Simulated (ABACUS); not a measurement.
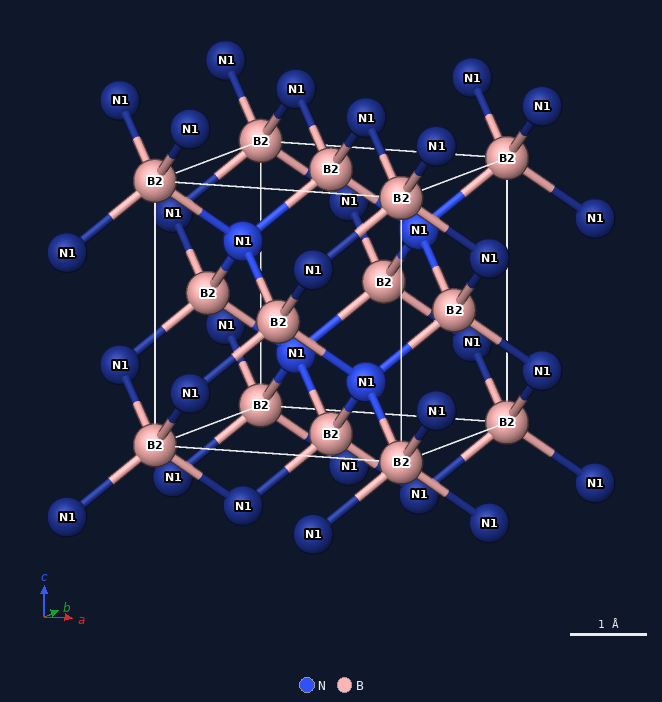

*The structure (ball-and-stick view of the cell 4 times as large as that of the calculation, set on its symmetry axes, seen slightly off an axis; neighbours outside the cell are drawn fainter; atoms are numbered from 1 in the order of the input).*

Near neighbours in the crystal (not all of them lie inside the picture): N has 4 B at 1.54 Å; B has 4 N at 1.54 Å.

## Single-point calculation at one volume of an equation of state of BN (part 1 of 2)

The run: single-point calculation at one volume of an equation of state of BN (F-43m, 2 atoms in the cell). Method and program: Kohn-Sham DFT of a periodic cell, TM, SG15 ONCV 1.2 PBE, no spin polarisation (ABACUS 3.10.1).

The structure derives from a Materials Project entry. It belongs to a series of runs on one base structure; here: volume scaled by 0.94.

The input
```python
"""ABACUS run from a structure file: ASE reads it, the script writes STRU, KPT and INPUT."""
import re
import subprocess
from ase.io import read
from ase.units import Bohr

atoms = read("BN.xyz")
atoms = atoms[(-atoms.numbers).argsort(kind="stable")]  # ABACUS lists atoms element by element
pseudo = {'N': 'N_ONCV_PBE-1.2.upf', 'B': 'B_ONCV_PBE-1.2.upf'}
orbital = {}
magmoms = None
kmesh = [8, 8, 8]
params = {
    'suffix': 'BN',
    'calculation': 'scf',
    'basis_type': 'pw',
    'pseudo_dir': './',
    'symmetry': 1,
    'dft_functional': 'MGGA_X_TM+MGGA_C_TM',
    'ecutwfc': 97,
    'pseudo_rcut': 7,
    'nspin': 1,
    'nbands': 8,
    'ks_solver': 'dav',
    'smearing_method': 'fd',
    'smearing_sigma': 0.00367493,
    'scf_thr': 1e-08,
    'scf_nmax': 100,
    'mixing_type': 'broyden',
    'mixing_beta': 0.7,
    'cal_force': 1,
    'cal_stress': 1,
    'mixing_tau': 1,
    'kpar': 4,
}

symbols = atoms.get_chemical_symbols()
elements = list(dict.fromkeys(symbols))
lines = ["ATOMIC_SPECIES"] + [f"{e} {atoms.get_masses()[symbols.index(e)]:.4f} {pseudo[e]}" for e in elements]
if orbital:
    lines += ["", "NUMERICAL_ORBITAL"] + [orbital[e] for e in elements]
lines += ["", "LATTICE_CONSTANT", f"{1 / Bohr:.10f}", "", "LATTICE_VECTORS"]
lines += [" ".join(f"{x:.10f}" for x in v) for v in atoms.cell]
lines += ["", "ATOMIC_POSITIONS", "Direct"]
for e in elements:
    lines += ["", e, "0.0", str(symbols.count(e))]
    for i, p in enumerate(atoms.get_scaled_positions(wrap=False)):
        if symbols[i] == e:
            mag = "" if magmoms is None else " mag " + " ".join(str(x) for x in (magmoms[i] if isinstance(magmoms[i], list) else [magmoms[i]]))
            lines.append(" ".join(f"{x:.10f}" for x in p) + " 1 1 1" + mag)
open("STRU", "w").write("\n".join(lines) + "\n")
open("KPT", "w").write("K_POINTS\n0\nGamma\n%d %d %d 0 0 0\n" % tuple(kmesh))
open("INPUT", "w").write("INPUT_PARAMETERS\n" + "".join(f"{k:<20s}{v}\n" for k, v in params.items()))

done = subprocess.run(['mpirun', '-np', '4', 'abacus'])
if done.returncode:
    raise SystemExit(done.returncode)
log = open("OUT.BN/running_scf.log").read()
print("final energy (eV):", re.findall(r"FINAL_ETOT_IS (\S+)", log))
```

File BN.xyz
```
2
Lattice="0.0000000000 1.7759905947 1.7759905947 1.7759905947 0.0000000000 1.7759905947 1.7759905947 1.7759905947 0.0000000000" Properties=species:S:1:pos:R:3 pbc="T T T"
N      0.8879952974      0.8879952974      0.8879952974
B      0.0000000000      0.0000000000      0.0000000000
```

File INPUT
```
INPUT_PARAMETERS
suffix              BN
calculation         scf
basis_type          pw
pseudo_dir          ./
symmetry            1
dft_functional      MGGA_X_TM+MGGA_C_TM
ecutwfc             97
pseudo_rcut         7
nspin               1
nbands              8
ks_solver           dav
smearing_method     fd
smearing_sigma      0.00367493
scf_thr             1e-08
scf_nmax            100
mixing_type         broyden
mixing_beta         0.7
cal_force           1
cal_stress          1
mixing_tau          1
kpar                4
```

File STRU
```
ATOMIC_SPECIES
N 14.0070 N_ONCV_PBE-1.2.upf
B 10.8100 B_ONCV_PBE-1.2.upf

LATTICE_CONSTANT
1.8897261258

LATTICE_VECTORS
0.0000000000 1.7759905947 1.7759905947
1.7759905947 0.0000000000 1.7759905947
1.7759905947 1.7759905947 0.0000000000

ATOMIC_POSITIONS
Direct

N
0.0
1
0.2500000000 0.2500000000 0.2500000000 1 1 1

B
0.0
1
0.0000000000 0.0000000000 -0.0000000000 1 1 1
```

File KPT
```
K_POINTS
0
Gamma
8 8 8 0 0 0
```

Machine: 4 threads of Intel Xeon @ 2.90GHz (Ice Lake), 12 GiB of memory available, shared host.

Command:
```bash
OMP_NUM_THREADS=1 python run_abacus.py > log
```

Output
```
ABACUS v3.10.1

               Atomic-orbital Based Ab-initio Computation at UStc

 ------------------------------------------------------------------------------------

 READING GENERAL INFORMATION
                           global_out_dir = OUT.BN/
                           global_in_card = INPUT
                               pseudo_dir = ./
                              orbital_dir =
                                    DSIZE = 4
                                    GSIZE = 1

 READING UNITCELL INFORMATION
                                    ntype = 2
                  lattice constant (Bohr) = 1.88973
              lattice constant (Angstrom) = 1

 READING ATOM TYPE 1
                               atom label = N
                      L=0, number of zeta = 1
                      L=1, number of zeta = 1
                      L=2, number of zeta = 1
             number of atom for this type = 1

 READING ATOM TYPE 2
                               atom label = B
                      L=0, number of zeta = 1
                      L=1, number of zeta = 1
                      L=2, number of zeta = 1
             number of atom for this type = 1

                        TOTAL ATOM NUMBER = 2
DIRECT COORDINATES
    atom                   x                   y                   z     mag                  vx                  vy                  vz
taud_N1            0.2500000000        0.2500000000        0.2500000000  0.0000        0.0000000000        0.0000000000        0.0000000000
taud_B1            0.0000000000        0.0000000000        0.0000000000  0.0000        0.0000000000        0.0000000000        0.0000000000

                          Volume (Bohr^3) = 75.6047
                             Volume (A^3) = 11.2034

 Lattice vectors: (Cartesian coordinate: in unit of a_0)
                   +0            +1.77599            +1.77599
             +1.77599                  +0            +1.77599
             +1.77599            +1.77599                  +0
 Reciprocal vectors: (Cartesian coordinate: in unit of 2 pi/a_0)
            -0.281533           +0.281533           +0.281533
            +0.281533           -0.281533           +0.281533
            +0.281533           +0.281533           -0.281533
 The esolver type has been set to : ksdft_pw

                PAO radial cut off (Bohr) = 7

 Read in pseudopotential file is N_ONCV_PBE-1.2.upf
                     pseudopotential type = NC
          exchange-correlation functional = PBE
                 nonlocal core correction = 0
                        valence electrons = 5
                                     lmax = 1
                           number of zeta = 0
                     number of projectors = 4
                           L of projector = 0
                           L of projector = 0
                           L of projector = 1
                           L of projector = 1
 XC functional updated to : MGGA_X_TM+MGGA_C_TM
          exchange-correlation functional = MGGA_X_TM+MGGA_C_TM
                PAO radial cut off (Bohr) = 7

 Read in pseudopotential file is B_ONCV_PBE-1.2.upf
                     pseudopotential type = NC
          exchange-correlation functional = PBE
                 nonlocal core correction = 0
                        valence electrons = 3
                                     lmax = 1
                           number of zeta = 0
                     number of projectors = 4
                           L of projector = 0
                           L of projector = 0
                           L of projector = 1
                           L of projector = 1
 XC functional updated to : MGGA_X_TM+MGGA_C_TM
          exchange-correlation functional = MGGA_X_TM+MGGA_C_TM
     initial pseudo atomic orbital number = 0

 SETUP THE ELECTRONS NUMBER
             electron number of element N = 5
       total electron number of element N = 5
             electron number of element B = 3
       total electron number of element B = 3
            AUTOSET number of electrons:  = 8
                           occupied bands = 4
                                   NBANDS = 8
                                   NLOCAL = 18

 SETUP THE PLANE WAVE BASIS
 energy cutoff for charge/potential (unit:Ry) = 388
            fft grid for charge/potential = [ 30, 30, 30 ]
                        fft grid division = [ 1, 1, 1 ]
        big fft grid for charge/potential = [ 30, 30, 30 ]
                                     nbxx = 27000
                                     nrxx = 27000

 SETUP PLANE WAVES FOR CHARGE/POTENTIAL
                    number of plane waves = 9721
                         number of sticks = 595

 PARALLEL PW FOR CHARGE/POTENTIAL
     PROC   COLUMNS(POT)             PW
        1            595           9721
 --------------- sum -------------------
        1            595           9721
                            number of |g| = 150
                                  max |g| = 34.8748
                                  min |g| = 0

----------- Double Check Mixing Parameters Begin ------------
mixing_type: broyden
mixing_beta: 0.7
mixing_gg0: 1
mixing_gg0_min: 0.1
mixing_ndim: 8
----------- Double Check Mixing Parameters End ------------

 LATTICE VECTORS: (CARTESIAN COORDINATE: IN UNIT OF A0)
                   +0            +1.77599            +1.77599
             +1.77599                  +0            +1.77599
             +1.77599            +1.77599                  +0
                       right hand lattice = 1
                                   NORM_A = 2.51163
                                   NORM_B = 2.51163
                                   NORM_C = 2.51163
                           ALPHA (DEGREE) = 60
                           BETA  (DEGREE) = 60
                           GAMMA (DEGREE) = 60

 The lattice vectors have been changed (STRU_SIMPLE.cif)

(for optimal symmetric configuration:)
                             BRAVAIS TYPE = 3
                     BRAVAIS LATTICE NAME = 03. Cubic F (face-centered)
                                    ibrav = 3
                                    IBRAV = 3
                                  BRAVAIS = FACE CENTERED CUBIC
                       LATTICE CONSTANT A = 3.55198
Original cell was already a primitive cell.
                        ROTATION MATRICES = 48
              PURE POINT GROUP OPERATIONS = 24
                   SPACE GROUP OPERATIONS = 24
                                       C2 = 3
                                       C3 = 8
                                       C4 = 0
                                       C6 = 0
                                       S1 = 6
                                       S3 = 0
                                       S4 = 6
                                       S6 = 0
                              POINT GROUP = T_d
                                       C2 = 3
                                       C3 = 8
                                       C4 = 0
                                       C6 = 0
                                       S1 = 6
                                       S3 = 0
                                       S4 = 6
                                       S6 = 0
               POINT GROUP IN SPACE GROUP = T_d
```
